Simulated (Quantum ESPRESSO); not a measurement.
# The band structure of CsI

CsI, cubic, space group Pm3̄m (No. 221), a = 4.567 Å. The bands below were calculated in Quantum ESPRESSO with the PBE functional (a plane-wave cutoff of 1034 eV). Dots are the computed points. Zero is the top of the valence band.

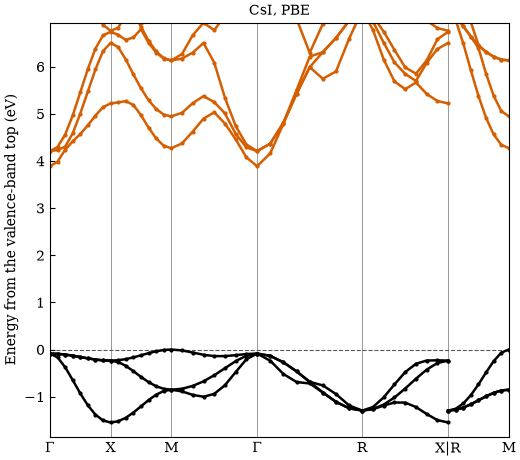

**Where on the path is the highest filled state?** At M.

**Where does the lowest empty state lie?** At Γ.

**Is the gap on this path direct, and how large is it?** Indirect, 3.89 eV; the smallest vertical gap is 3.97 eV.

PBE as a rule gives too small a gap, so the measured one is probably larger. The run leaves out spin–orbit coupling, which for I splits and shifts bands noticeably.

Measured cost of this study's runs, whether or not they are used above (Quantum ESPRESSO's pw.x, PBE, CsI, 2 atoms, cutoff 76 Ry), all on 8 MPI ranks of Intel Xeon 6975P-C (Granite Rapids), shared host:

| run | k-mesh | wall time |
| --- | --- | --- |
| SCF | 4×4×4 | 6.9 s |
| bands at fixed density | – | 6.6 s |

Each time is that of one step. Some steps read the files of earlier runs, which need not all be listed here.

[This study's Quantum ESPRESSO runs used version 7.5.]
